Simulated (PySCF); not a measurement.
Run report: SeO2, single-point calculation

- system: SeO2 (selenium dioxide), SMILES O=[Se]=O
- method: BHLYP/def2-TZVPP, RKS (PySCF 2.14.0)

The geometry comes from this level: GFN2-xTB.

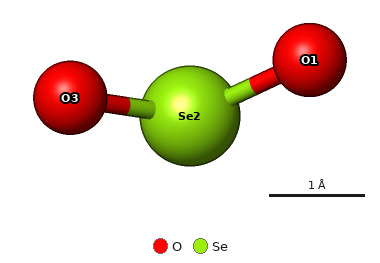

**Figure 1.** The structure (ball-and-stick view, seen at an oblique angle; atoms are numbered from 1 in the order of the input). Bond lengths as drawn: O–Se 1.57 Å.

## Input (calc.py)
```python
# selenium dioxide
from pyscf import gto, dft

molecule = gto.M(
    atom='O 0.451050 -1.230020 0.101400; Se -0.535420 -0.070350 -0.271180; O 0.084370 1.300380 0.169780',
    charge=0,
    verbose=4,
    basis='def2-tzvpp',
    max_memory=1860,
)

myscf = dft.RKS(molecule)
myscf.xc = 'bhandhlyp'
myscf.grids.level = 5
myscf.conv_tol = 1e-10
myscf.kernel()
if not myscf.converged:
    myscf = myscf.newton().run(myscf.mo_coeff, myscf.mo_occ)

e_final = myscf.e_tot
print('E(%s) = %.9f' % ('BHLYP', e_final))
```

Hardware: 1 thread of Arm Neoverse V2, 24 GiB of memory available, shared host.

Run as:
```bash
OMP_NUM_THREADS=1 python calc.py
```

## The program's output
```
PySCF version 2.14.0

[INPUT] num. atoms = 3
[INPUT] num. electrons = 50
[INPUT] charge = 0
[INPUT] spin (= nelec alpha-beta = 2S) = 0
[INPUT] symmetry False subgroup None
[INPUT] Mole.unit = angstrom
[INPUT] Symbol           X                Y                Z      unit          X                Y                Z       unit  Magmom
[INPUT]  1 O      0.451050000000  -1.230020000000   0.101400000000 AA    0.852360968485  -2.324400927738   0.191618229031 Bohr   0.0
[INPUT]  2 Se    -0.535420000000  -0.070350000000  -0.271180000000 AA   -1.011797161615  -0.132942232863  -0.512455930460 Bohr   0.0
[INPUT]  3 O      0.084370000000   1.300380000000   0.169780000000 AA    0.159436193130   2.457362057862   0.320837701429 Bohr   0.0

nuclear repulsion = 196.88900900996
number of shells = 38
number of NR pGTOs = 195
number of NR cGTOs = 110
basis = def2-tzvpp
ecp = {}

******** <class 'pyscf.dft.rks.RKS'> ********
method = RKS
initial guess = minao
damping factor = 0
level_shift factor = 0
DIIS = <class 'pyscf.scf.diis.CDIIS'>
diis_start_cycle = 1
diis_space = 8
diis_damp = 0
SCF conv_tol = 1e-10
SCF conv_tol_grad = None
SCF max_cycles = 50
direct_scf = True
direct_scf_tol = 1e-13
XC library pyscf.dft.libxc version 7.0.0
    S. Lehtola, C. Steigemann, M. J.T. Oliveira, and M. A.L. Marques.,  SoftwareX 7, 1–5 (2018)
XC functionals = bhandhlyp
    Defined through Gaussian implementation.
radial grids:
    Treutler-Ahlrichs [JCP 102, 346 (1995); DOI:10.1063/1.469408] (M4) radial grids

becke partition: Becke, JCP 88, 2547 (1988); DOI:10.1063/1.454033
pruning grids: <function nwchem_prune>
grids dens level: 5
symmetrized grids: False
atomic radii adjust function: <function treutler_atomic_radii_adjust>
small_rho_cutoff = 0
Set gradient conv threshold to 1e-05
Initial guess from minao.
tot grids = 130696
init E= -2551.55687025045
  HOMO = -0.374826646873274  LUMO = -0.174207333965974  gap/eV = 5.45913
cycle= 1 E= -2551.64980712339  delta_E= -0.0929  |g|= 1.13  |ddm|= 2.21
  HOMO = -0.246088275294499  LUMO = -0.100176975504034  gap/eV = 3.97045
cycle= 2 E= -2551.22617751036  delta_E= 0.424  |g|=  1.9  |ddm|=  1.7
  HOMO = -0.394897572894282  LUMO = -0.12449224127365  gap/eV = 7.35810
cycle= 3 E= -2551.89340231722  delta_E= -0.667  |g|= 0.0498  |ddm|= 1.04
  HOMO = -0.389643133630107  LUMO = -0.110215200653677  gap/eV = 7.60362
cycle= 4 E= -2551.89401677971  delta_E= -0.000614  |g|= 0.0283  |ddm|= 0.0709
  HOMO = -0.393656958899642  LUMO = -0.11140208412732  gap/eV = 7.68055
cycle= 5 E= -2551.89417268763  delta_E= -0.000156  |g|= 0.00557  |ddm|= 0.0166
  HOMO = -0.393581369361533  LUMO = -0.110820091829325  gap/eV = 7.69433
cycle= 6 E= -2551.89418125018  delta_E= -8.56e-06  |g|= 0.00344  |ddm|= 0.00604
  HOMO = -0.393697650109101  LUMO = -0.110764868771611  gap/eV = 7.69899
cycle= 7 E= -2551.89418263725  delta_E= -1.39e-06  |g|= 0.00309  |ddm|= 0.00355
  HOMO = -0.393794557959919  LUMO = -0.11077726725442  gap/eV = 7.70129
cycle= 8 E= -2551.89418460478  delta_E= -1.97e-06  |g|= 0.000219  |ddm|= 0.00184
  HOMO = -0.393826135540583  LUMO = -0.110794745837438  gap/eV = 7.70168
cycle= 9 E= -2551.89418462738  delta_E= -2.26e-08  |g|= 7.47e-05  |ddm|= 0.000304
  HOMO = -0.393823072193853  LUMO = -0.110783475264959  gap/eV = 7.70190
cycle= 10 E= -2551.89418462883  delta_E= -1.45e-09  |g|= 8.54e-06  |ddm|= 8.85e-05
  HOMO = -0.393825149942254  LUMO = -0.110784738805727  gap/eV = 7.70192
cycle= 11 E= -2551.89418462883  delta_E= -1.82e-12  |g|= 1.84e-06  |ddm|= 1.07e-05
  HOMO = -0.393824714888747  LUMO = -0.1107843668171  gap/eV = 7.70192
```

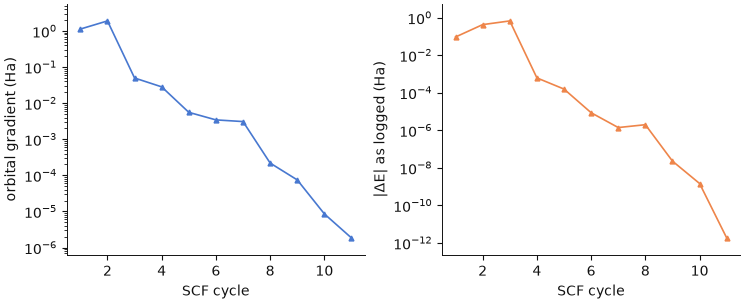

**Figure 2.** Convergence of the self-consistent field: orbital gradient and size of the energy change against the SCF cycle. The residual falls almost steadily, with no more than small rises.

```
Extra cycle  E= -2551.89418462882  delta_E= 6.37e-12  |g|= 1.22e-06  |ddm|= 2.2e-06
converged SCF energy = -2551.89418462882
E(BHLYP) = -2551.894184629
```

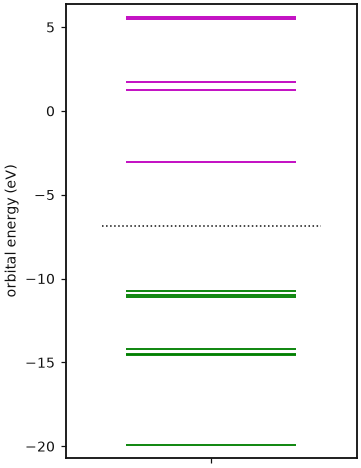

**Figure 3.** Orbital energies near the frontier; the dotted line parts filled from empty levels, and levels within 0.02 eV of each other stand side by side. Highest filled −10.72 eV, lowest empty −3.01 eV, 7.71 eV apart.

## Key numbers

| quantity | value |
| --- | --- |
| outcome | converged |
| total energy | −2551.894185 hartree |
| basis functions | 110 |
| HOMO | −10.72 eV |
| LUMO | −3.01 eV |
| dipole moment | 3.28 D |
| wall time | 13 s |
| peak memory | 0.57 GiB |
